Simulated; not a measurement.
## SiO2 (P3_121):V_O, thermodynamic levels from a 72-atom cell

Wanted: the transition levels of a vacancy in SiO2 (P3_121), from a cell of 72 host atoms with 1 O taken out.

Program: an electronic-structure code. Level of theory: place-levels on r2SCAN runs: charge-transition levels and formation energies with image-charge correction and potential alignment at the atomic sites; PAW set soft_1. Results are calculated unless marked as measured.

## 1. Set-up

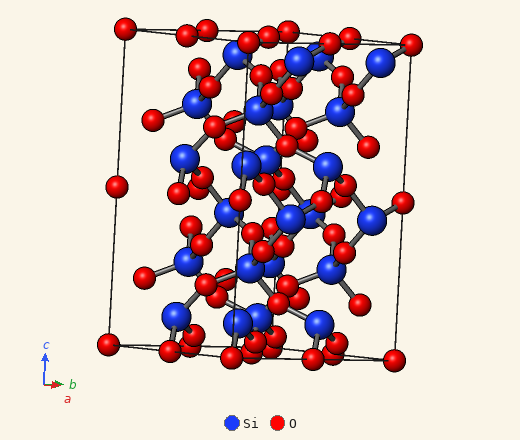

The starting structure, seen slightly off an axis (silicon blue, oxygen red). Bonds to atoms that aren't drawn are left out. Some periodic images of atoms are drawn too.

The cell holds 71 atoms: 24 Si and 47 O. Its edges and angles: a = 9.695 Å, b = 9.695 Å, c = 10.671 Å, α = 90.0°, β = 90.0°, γ = 120.0°. It derives from SiO2 (space group P3_121). Nearest the centre at fractional (0.293, 0.428, 0.559): Si10 at 1.59 Å, Si29 at 1.59 Å, O15 at 2.58 Å, O33 at 2.58 Å, O9 at 2.59 Å, O34 at 2.60 Å, O4 at 2.61 Å, O14 at 2.61 Å.

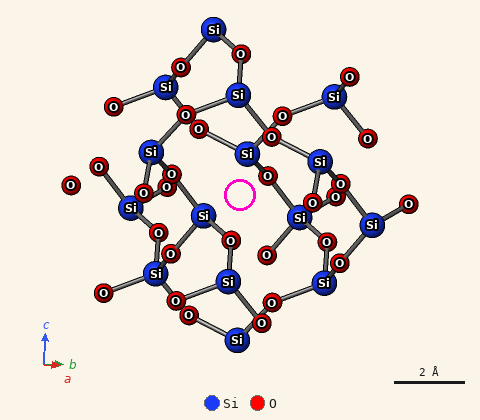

The atoms within 5 Å of the centre. A ring marks the centre wherever it is empty. Bonds to atoms that aren't drawn are left out.

Structure file:

```xyz
71
Lattice="9.6946 0.0000 0.0000 -4.8473 8.3957 0.0000 0.0000 0.0000 10.6706" Properties=species:S:1:pos:R:3 pbc="T T T"
Si    1.2870    2.2292    0.0000
Si   -1.1366    1.9687    3.5569
Si    2.2732    0.0000    1.7784
O     0.3026    1.7346    4.1860
O     0.7701    3.5926    0.6291
O    -1.0727    3.0685    2.4076
O     1.3509    1.1294    1.1493
O     3.1938    0.6052    2.9277
O     2.7263    2.4633    4.7062
Si    1.2870    2.2292    5.3353
Si   -1.1366    1.9687    8.8921
Si    2.2732    0.0000    7.1137
O     0.3026    1.7346    9.5213
O    -1.0727    3.0685    7.7428
O     1.3509    1.1294    6.4846
O     3.1938    0.6052    8.2630
O     2.7263    2.4633   10.0414
Si   -1.1366    6.4271    0.0000
Si   -3.5603    6.1666    3.5569
Si   -0.1504    4.1979    1.7784
O    -2.1210    5.9325    4.1860
O    -1.6535    7.7905    0.6291
O    -3.4964    7.2664    2.4076
O    -1.0727    5.3273    1.1493
O     0.7701    4.8031    2.9277
O     0.3026    6.6611    4.7062
Si   -1.1366    6.4271    5.3353
Si   -3.5603    6.1666    8.8921
Si   -0.1504    4.1979    7.1137
O    -2.1210    5.9325    9.5213
O    -1.6535    7.7905    5.9644
O    -3.4964    7.2664    7.7428
O    -1.0727    5.3273    6.4846
O     0.7701    4.8031    8.2630
O     0.3026    6.6611   10.0414
Si    6.1343    2.2292    0.0000
Si    3.7107    1.9687    3.5569
Si    7.1205    0.0000    1.7784
O     5.1499    1.7346    4.1860
O     5.6174    3.5926    0.6291
O     3.7746    3.0685    2.4076
O     6.1982    1.1294    1.1493
O     8.0410    0.6052    2.9277
O     7.5736    2.4633    4.7062
Si    6.1343    2.2292    5.3353
Si    3.7107    1.9687    8.8921
Si    7.1205    0.0000    7.1137
O     5.1499    1.7346    9.5213
O     5.6174    3.5926    5.9644
O     3.7746    3.0685    7.7428
O     6.1982    1.1294    6.4846
O     8.0410    0.6052    8.2630
O     7.5736    2.4633   10.0414
Si    3.7107    6.4271    0.0000
Si    1.2870    6.1666    3.5569
Si    4.6969    4.1979    1.7784
O     2.7263    5.9325    4.1860
O     3.1938    7.7905    0.6291
O     1.3509    7.2664    2.4076
O     3.7746    5.3273    1.1493
O     5.6174    4.8031    2.9277
O     5.1499    6.6611    4.7062
Si    3.7107    6.4271    5.3353
Si    1.2870    6.1666    8.8921
Si    4.6969    4.1979    7.1137
O     2.7263    5.9325    9.5213
O     3.1938    7.7905    5.9644
O     1.3509    7.2664    7.7428
O     3.7746    5.3273    6.4846
O     5.6174    4.8031    8.2630
O     5.1499    6.6611   10.0414
```

Known beforehand: the electronic dielectric constant, (2.49, 2.49, 2.52), and the static one, (4.64, 4.64, 4.86), computed on the host (DFPT, PBEsol, on the r2SCAN cell), and a cell off the functional's own equilibrium shifts the ionic part.

The relaxed host is scaled by −1.5 % along all axes; the dielectric constants are those of the unstrained host.

The cell's shortest repeat is 9.7 Å.

## 2. The runs of each charge state

Levels follow from differences of total energies between charge states, each relaxed by itself.

Each atom starts 0.05 Å or so off its site in a random direction. Forces are taken at one point at (¼, ¼, ¼). The cell holds 1 electron more than the neutral one, with a uniform background that keeps it neutral on the whole. The electron count is odd, so at least one spin is unpaired; this run locks the moment at 1 μB.

The sampling was tested on the host first: at the k-points planned (1x1x1 shifted 0.25 0.25 0.25) its energy lies 0.000 eV an atom from the dense-mesh value, under the bound of 0.02 eV set for this test; that bounds the host's error, not the defect's.

One of the inputs; charge, spin and start change from state to state.

File qm1_M1.relax/input.yaml:

```yaml
crystal:
  lattice:
    - [4.84728554, 0.0, 0.0]
    - [-2.42364277, 4.19787241, 0.0]
    - [0.0, 0.0, 5.33528674]
  atoms:
    - { symbol: Si, position: [0.53102872, 0.53102872, 0.0] }
    - { symbol: Si, position: [0.0, 0.46897128, 0.66666667] }
    - { symbol: Si, position: [0.46897128, 0.0, 0.33333333] }
    - { symbol: O, position: [0.26903805, 0.413213, 0.78458424] }
    - { symbol: O, position: [0.586787, 0.85582505, 0.11791757] }
    - { symbol: O, position: [0.14417495, 0.73096195, 0.4512509] }
    - { symbol: O, position: [0.413213, 0.26903805, 0.21541576] }
    - { symbol: O, position: [0.73096195, 0.14417495, 0.5487491] }
    - { symbol: O, position: [0.85582505, 0.586787, 0.88208243] }
  supercell: [2, 2, 2]
  defects: [{ vacancy: 13 }]
total_charge: -1
basis:
  ecutwfc: 500
  xc_grid: 2
hamiltonian:
  xc: r2scan
  pseudopotentials: { kind: paw, paw: { folder: soft_1 } }
kpoints:
  mp_grid: { grid: [1, 1, 1], shift: [0.25, 0.25, 0.25] }
magnetization:
  spin_polarized: true
  initial_magnetization: 1
  spin_locking: { lock_magnetization: hard }
scf:
  occupations: { method: fixed }
  max_iter: 100
output:
  forces: true
  charged_corrections: { epsilon: [2.49, 2.49, 2.52], static_epsilon: [4.64, 4.64, 4.86] }
relax:
  f_tol: 0.02
  max_steps: 80
  random_displacement: { amplitude: 0.05, seed: 8555 }
checkpoint:
  write: "../qm1_M1.relax.run"
  compress: false
  write_wavefunctions: true
  write_every: 100000
```

On the command line:

```sh
> dft run input.yaml --threads 4 --pin off --max-ram 15073MiB --backend cpu --events-out ev --progress --plain --runs-dir out
```

Defect states can disperse in a cell of this size, so the energy is taken again at a 2×2×2 shifted mesh, on the relaxed structure.

The run of this state that the levels use, under r2SCAN:

File qm1_M1.point/input.yaml:

```yaml
crystal:
  checkpoint: "../qm1_M1.relax.run"
  host: checkpoint
total_charge: -1
basis:
  ecutwfc: 500
  xc_grid: 2
hamiltonian:
  xc: r2scan
  pseudopotentials: { kind: paw, paw: { folder: soft_1 } }
kpoints:
  mp_grid: { grid: [2, 2, 2], shift: [0.5, 0.5, 0.5] }
magnetization:
  spin_polarized: true
  initial_magnetization: 1
  spin_locking: { lock_magnetization: hard }
scf:
  occupations: { method: fermi_dirac, width: 0.01 }
  max_iter: 100
output:
  forces: true
  eigenvalues: true
  charged_corrections:
    epsilon: [2.49, 2.49, 2.52]
    static_epsilon: [4.64, 4.64, 4.86]
    defect_position: [0.293394, 0.427913, 0.558959]
  eigenstates: { localisation: true }
  populations: true
  efg: {}
checkpoint:
  read: "../qm1_M1.relax.run"
  write: "../qm1_M1.point.run"
  compress: false
  write_wavefunctions: false
  write_every: 100000
```

Relaxations under r2SCAN at one point at (¼, ¼, ¼); times on 4 threads of Arm Neoverse V2, shared host:

| charge | moment (μB) | occupations | outcome | steps | largest displacement against the far atoms (Å) | time |
| --- | --- | --- | --- | --- | --- | --- |
| −1 | 1 | fixed | converged | 14 | 0.47 | 8.9 min |
| 0 | 0 | fixed | converged | 7 | 0.44 | 2 min |
| +1 | 1 | fixed | converged | 9 | 0.32 | 5.4 min |
| +2 | 0 | fixed | not converged | - | - | 87 s |
| +2 | 0 | fermi-dirac | converged | 14 | 1.35 | 4 min |
| +2 | 2 | fixed | converged | 8 | 0.31 | 6.2 min |

Single points under r2SCAN at a 2×2×2 shifted mesh; times on 4 threads of Arm Neoverse V2, shared host:

| charge | moment (μB) | occupations | outcome | time |
| --- | --- | --- | --- | --- |
| −1 | 1 | fermi-dirac | converged | 3.6 min |
| 0 | 0 | fermi-dirac | converged | 84 s |
| +1 | 1 | fermi-dirac | converged | 3.2 min |
| +2 | 0 | fermi-dirac | converged | 86 s |
| +2 | 2 | fermi-dirac | converged | 5.4 min |

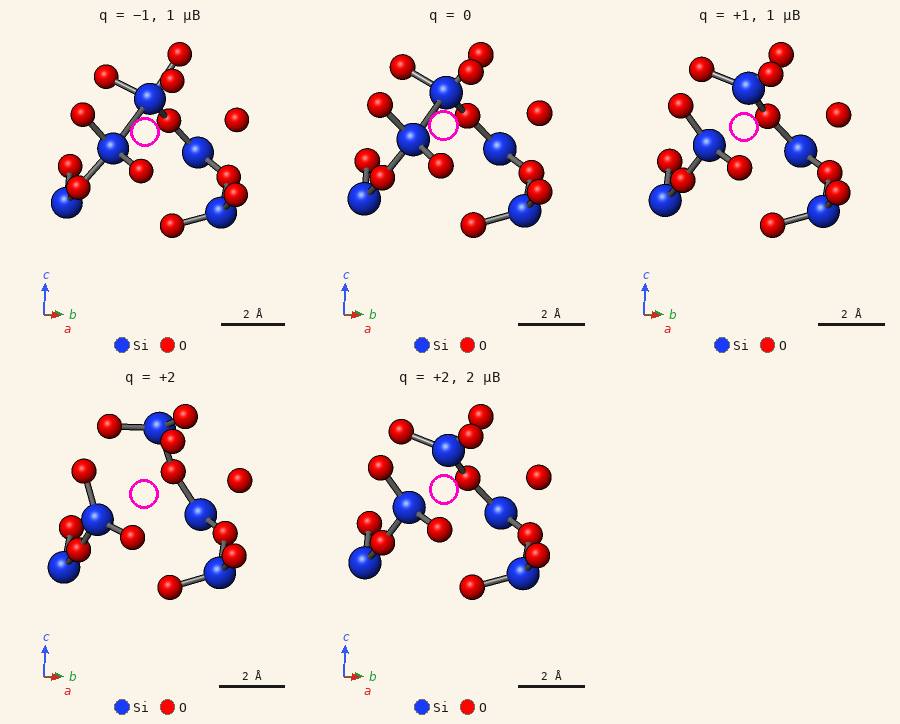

The structures near the centre after relaxation with r2SCAN, by charge. A ring marks the centre wherever it is empty. Bonds to atoms that aren't drawn are left out.

Distances (Å) from the ideal centre to the nearest atoms after relaxation with r2SCAN:

| charge | moment (μB) | 1. | 2. | 3. | 4. | 5. | 6. |
| --- | --- | --- | --- | --- | --- | --- | --- |
| −1 | 1 | Si 1.23 | Si 1.37 | O 2.19 | O 2.35 | O 2.48 | O 2.59 |
| 0 | 0 | Si 1.26 | Si 1.37 | O 2.21 | O 2.40 | O 2.43 | O 2.46 |
| +1 | 1 | Si 1.57 | Si 1.61 | O 2.33 | O 2.50 | O 2.50 | O 2.52 |
| +2 | 0 | Si 2.18 | O 2.49 | O 2.70 | O 2.76 | O 2.80 | Si 2.90 |
| +2 | 2 | Si 1.58 | Si 1.60 | O 2.34 | O 2.48 | O 2.50 | O 2.53 |

## 3. Placing the levels, r2SCAN

A charged cell interacts with its images and the background, and its potential has another zero than the host's. place-levels removes the first by a point-charge model, screened by the static dielectric constant since the ions have relaxed around the charge, and the second by comparing potentials at atoms far from the defect.

The host is a run of the defect-free crystal in the same cutoffs, grids and k-points, so that basis and sampling errors cancel in part in the differences. The host is run in a cell of 9 atoms on a matching mesh. Its band edges are searched through the zone by a band path, so the gap is smaller than, or equal to, that on the mesh. Chemical potentials are energies per atom of O (O2 molecule), run with the same functional and cutoff.

File levels.point.yaml:

```yaml
host:
  run: host.point.run
states: [qm1_M1.point.run, q0.point.run, qp1_M1.point.run, qp2.point.run, qp2_M2.point.run]
geometry_from:
  qm1_M1.point.run: qm1_M1.relax.run
  q0.point.run: q0.relax.run
  qp1_M1.point.run: qp1_M1.relax.run
  qp2.point.run: qp2.relax_smeared.run
  qp2_M2.point.run: qp2_M2.relax.run
  host.point.run: host.relax.run
chemical_potentials:
  O:
    energy: -565.989614
    dataset: <sha256 of the dataset>
epsilon: [2.49, 2.49, 2.52]
static_epsilon: [4.64, 4.64, 4.86]
vertical:
  - { from: qm1_M1.point.run, to: qm1_M1.point_neutral.run }
  - { from: qp1_M1.point.run, to: qp1_M1.point_neutral.run }
  - { from: qp2.point.run, to: qp2.point_neutral.run }
  - { from: qp2_M2.point.run, to: qp2_M2.point_neutral.run }
```

On the command line:

```sh
> dft place-levels levels.point.yaml -- --threads 4 --pin off --max-ram 15073MiB
```

Numbers of over 12 decimals in the logs are rounded to 6 here.

What it wrote:

```text
[... repeated set-up lines and file paths are left out, and long positions are rounded to six places ...]
(+2/+1) 2.701 eV above the valence edge, 4.061 eV under the conduction edge; not on the lower envelope
(+1/0) 0.768 eV above the valence edge, 5.994 eV under the conduction edge; not on the lower envelope
(0/-1) 6.869 eV above the valence edge, in the conduction band
(+2/0) 1.735 eV above the valence edge, 5.027 eV under the conduction edge: charges between them are lowest nowhere
formation energy of charge +2: +2.115 eV with the Fermi level at the valence edge
formation energy of charge +1: +4.817 eV with the Fermi level at the valence edge
formation energy of charge 0: +5.585 eV with the Fermi level at the valence edge
formation energy of charge -1: +12.454 eV with the Fermi level at the valence edge
vertical -1 to 0: no energy, since no alignment is typed
  the change from vertical[0].from (qm1_M1.point.run) to vertical[0].to (qm1_M1.point_neutral.run): by its potential at epsilon [2.49, 2.49, 2.52] it stands at 0.268 0.392 0.584, with an rms radius of about 1.8 Å (0.7 1.1 1.3 Å across the planes of the cell's [...]
vertical +1 to 0: no energy, since no alignment is typed
  the change from vertical[1].from (qp1_M1.point.run) to vertical[1].to (qp1_M1.point_neutral.run): by its potential at epsilon [2.49, 2.49, 2.52] it stands at 0.259 0.378 0.580, with an rms radius of about 1.3 Å (0.3 0.9 0.9 Å across the planes of the cell's [...]
vertical +2 to 0: no energy, since no alignment is typed
  the change from vertical[2].from (qp2.point.run) to vertical[2].to (qp2.point_neutral.run): by its potential at epsilon [2.49, 2.49, 2.52] it stands at 0.247 0.260 0.521, with an rms radius of about 3.3 Å (1.3 2.1 2.2 Å across the planes of the cell's [...]
vertical +2 to 0: no energy, since no alignment is typed
  the change from vertical[3].from (qp2_M2.point.run) to vertical[3].to (qp2_M2.point_neutral.run): by its potential at epsilon [2.49, 2.49, 2.52] it stands at 0.247 0.398 0.577, with an rms radius of about 3.6 Å (1.9 1.9 2.4 Å across the planes of the cell's [...]
  edges by r2scan, gap 6.762 eV; the host is sampled to repeats of 19.39 Å
  the defect's cells are sampled to repeats of 19.39 Å, like sampling
  charge +2: -42158.9610 eV with its correction of +1.022 eV, at epsilon [4.64, 4.64, 4.86], aligned at sites: -0.3984 eV, mean over 36 atomic sites at or beyond 4.85 Å from the host's site at [0.2954, 0.4355, 0.5543] by the defect at [0.2934, 0.4279, [...]
  charge +1: -42153.8111 eV with its correction of +0.319 eV, at epsilon [4.64, 4.64, 4.86], aligned at sites: -0.1357 eV, mean over 36 atomic sites at or beyond 4.85 Å from the host's site at [0.2954, 0.4355, 0.5543] by the defect at [0.2934, 0.4279, [...]
  charge 0: +0.000 eV for its dipole among its images, +0.000 omitted
  charge -1: -42141.2768 eV with its correction of +0.485 eV, at epsilon [4.64, 4.64, 4.86], aligned at sites: -0.0304 eV, mean over 36 atomic sites at or beyond 4.85 Å from the host's site at [0.2954, 0.4355, 0.5543] by the defect at [0.2934, 0.4279, [...]
  charge +2: states[4] (qp2_M2.point.run) stands 3.469 eV higher, with a moment of 2.00 μB against 0.00
  states[4] (qp2_M2.point.run): levels filled in part (TS 0.011 eV): its energy is of no whole electron's
  of states[3] (qp2.point.run): it parts from the run at its places by a charge that spreads by about 2.1 Å along one vector (1.5 Å or more is wide), by its potential at epsilon [2.49, 2.49, 2.52], taken for that of held ions (one typed too small widens it), [...]
  of states[2] (qp1_M1.point.run): its displacements don't fall off away from the defect: farther atoms stand 0.037 Å off the host's places. [...]
  of states[1] (q0.point.run): its displacements don't fall off away from the defect: farther atoms stand 0.043 Å off the host's places. [...]
  of states[0] (qm1_M1.point.run): its displacements don't fall off away from the defect: farther atoms stand 0.049 Å off the host's places. [...]
  of states[4] (qp2_M2.point.run): it parts from the run at its places by a charge that spreads by about 1.9 Å along one vector (1.5 Å or more is wide), by its potential at epsilon [2.49, 2.49, 2.52], taken for that of held ions (one typed too small widens [...]
  of vertical[0].from (qm1_M1.point.run): its displacements don't fall off away from the defect: farther atoms stand 0.049 Å off the host's places. [...]
  of vertical[0].to (qm1_M1.point_neutral.run): its displacements don't fall off away from the defect: farther atoms stand 0.049 Å off the host's places. [...]
  of vertical[1].from (qp1_M1.point.run): its displacements don't fall off away from the defect: farther atoms stand 0.037 Å off the host's places. [...]
  of vertical[1].to (qp1_M1.point_neutral.run): its displacements don't fall off away from the defect: farther atoms stand 0.037 Å off the host's places. [...]
  of vertical[2].from (qp2.point.run): it parts from the run at its places by a charge that spreads by about 2.1 Å along one vector (1.5 Å or more is wide), by its potential at epsilon [2.49, 2.49, 2.52], taken for that of held ions (one typed too small [...]
  vertical[3].from (qp2_M2.point.run): levels filled in part (TS 0.011 eV): its energy is of no whole electron's
  of vertical[3].from (qp2_M2.point.run): its displacements don't fall off away from the defect: farther atoms stand 0.033 Å off the host's places. [...]
  of vertical[3].to (qp2_M2.point_neutral.run): its displacements don't fall off away from the defect: farther atoms stand 0.033 Å off the host's places. [...]
```

It took 0.48 s on 4 threads of Arm Neoverse V2, shared host.

Levels between the charges placed, in eV above the valence top:

|  | gap (eV) | (+2/+1) | (+1/0) | (0/−1) |
| --- | --- | --- | --- | --- |
| r2SCAN | 6.76 | 2.70 | 0.77 | 6.87 |

Corrections by state:

| charge | moment (μB) | image terms and alignment (eV) | band filling (eV) | ε used | over the lowest of its charge, as the program ranks them, band filling apart (eV) |
| --- | --- | --- | --- | --- | --- |
| +2 | 0.0 | 1.022 | - | principal values (4.64, 4.64, 4.86) | 0.000 |
| +1 | 1.0 | 0.319 | - | principal values (4.64, 4.64, 4.86) | 0.000 |
| 0 | 0.0 | 0.000 | - | - | 0.000 |
| −1 | 1.0 | 0.485 | - | principal values (4.64, 4.64, 4.86) | 0.000 |
| +2 | 2.0 | 1.013 | - | principal values (4.64, 4.64, 4.86) | 3.469 |

The charged structures listed were also run neutral, and place-levels reads from each pair, by the potential or the spins, how wide the charge is by which they differ; that can be the carrier of either run.

| charge | rms radius (Å) | spread where it is widest against the cell (Å) | wide from (Å) | reading |
| --- | --- | --- | --- | --- |
| +2 | 3.3 | 2.11 | 1.45 | wide |
| +1 | 1.3 | 0.94 | 1.45 | narrow |
| −1 | 1.8 | 1.05 | 1.45 | narrow |

The neutral runs of these pairs need not share the spin of the lowest neutral state, and very wide values only mean spread over the cell.

From the program's caveats on the states, each cut to its opening words:

- charge +2: it parts from the run at its places by a charge that spreads by about 2.1 Å along one vector (1.5 Å or more is wide), by its potential at epsilon [2.49, 2.49, [...]
- charge +2: its alignment with the host at atomic sites is doubtful: a part of the defect, Si at [0.1918, 0.5735, 0.7476], stands 2.90 Å off the defect's place or the [...]
- charge +2: its alignment with the host at atomic sites is doubtful: the mean over the far sites moves by +0.1081 eV from their farther parts to their nearer, more than [...]
- charge +2: the far atoms show a dipole or second moment of the defect's charge, for which the correction takes or leaves out 0.895 eV: further moments aren't read, and [...]
- charge +1 (1 μB): its displacements don't fall off away from the defect: farther atoms stand 0.037 Å off the host's places
- charge +1 (1 μB), −1 (1 μB), +2 (2 μB): flagged: stability check not made
- charge 0: its displacements don't fall off away from the defect: farther atoms stand 0.043 Å off the host's places
- charge −1 (1 μB): its displacements don't fall off away from the defect: farther atoms stand 0.049 Å off the host's places
- charge +2 (2 μB): it parts from the run at its places by a charge that spreads by about 1.9 Å along one vector (1.5 Å or more is wide), by its potential at epsilon [2.49, 2.49, [...]
- charge +2 (2 μB): its alignment with the host at atomic sites is doubtful: the mean over the far sites moves by +0.1290 eV from their farther parts to their nearer, more than [...]
- charge +2 (2 μB): its displacements don't fall off away from the defect: farther atoms stand 0.033 Å off the host's places
- charge +2 (2 μB): its moments are held at its close (magnetization.spin_locking), by a field of 0.329 eV a Bohr magneton, and its energy and levels are of the state that this [...]

Chemical potentials of the elements' reference phases, run alike. Formation energy by charge state (elemental references; gap 6.76 eV):

| charge | at valence top (eV) | at conduction bottom (eV) | correction included (eV) |
| --- | --- | --- | --- |
| +2 | 2.12 | 15.64 | 1.02 |
| +1 | 4.82 | 11.58 | 0.32 |
| 0 | 5.58 | 5.58 | 0.00 |
| −1 | 12.45 | 5.69 | 0.49 |

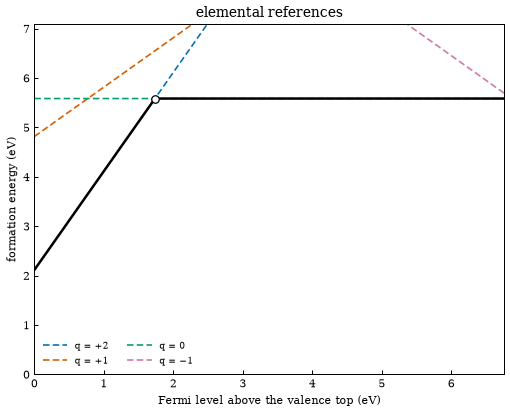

Formation energy against Fermi level; the thick line follows the lowest charge state and circles mark the transition levels.

## 4. Results

| Item | Value |
| --- | --- |
| gap of the host | 6.76 eV (r2SCAN) |
| level (plus 2/plus 1) | 2.70 eV above the valence top, not a change between lowest states |
| level (plus 1/0) | 0.77 eV above the valence top, not a change between lowest states |
| level (0/minus 1) | 6.87 eV above the valence top, past the conduction bottom |
| level (plus 2/0) | 1.73 eV above the valence top |
| lowest of the charges placed, just above the valence top (0.02 eV) | +2 |
| lowest of the charges placed, just below the conduction bottom (0.02 eV) | 0 |
| lowest formation energy at mid-gap of the charges run, elemental references | 5.58 eV |

Of the charges placed (−1, 0, +1 and +2), the lowest changes at 1.73 eV (+2/0) above the valence top, in a gap of 6.76 eV. (+2/0) passes over charge +1, which lies 0.97 eV above the two there; a lower structure or spin state of it, if missed, would change that. (0/−1) lies 0.11 eV from a band edge, less than the doubt on such levels. Charges above +2 were not placed, so these runs say nothing of levels that involve them. States placed: +2 at 0 μB and 2 μB; +1 at 1 μB; 0 at 0 μB; −1 at 1 μB. Other spin states or structures, where not listed, weren't placed. The program doubts the alignment of potentials for at least one state, a sign that the cell is small. What this leaves open: r2SCAN makes the gap too small and tends to spread out bound carriers; where a gas molecule sets a chemical potential or the host's formation energy, its binding is uncorrected; force components of up to 0.14 eV/Å remain in a run at the final settings.

[Logs are printed without paths, hosts, clocks, repeated set-up lines and the standing remarks that a program may print on its own settings, such as how far it seeks lower states.]

[Hosts, paths, dates, database ids (printed as entryN), source tags and the programs' standing remarks are cut or masked in the printed files.]

[Where a table of states has a column of steps, it counts the stored structures, which are thinned; the runs took as many ionic steps or more.]

[A defect's name tells the site on which it was built; relaxed atoms can leave that site.]

[For some hosts the program warned that the k-mesh of the response run may be too coarse for force constants and the static dielectric constant; such warnings are not shown here.]
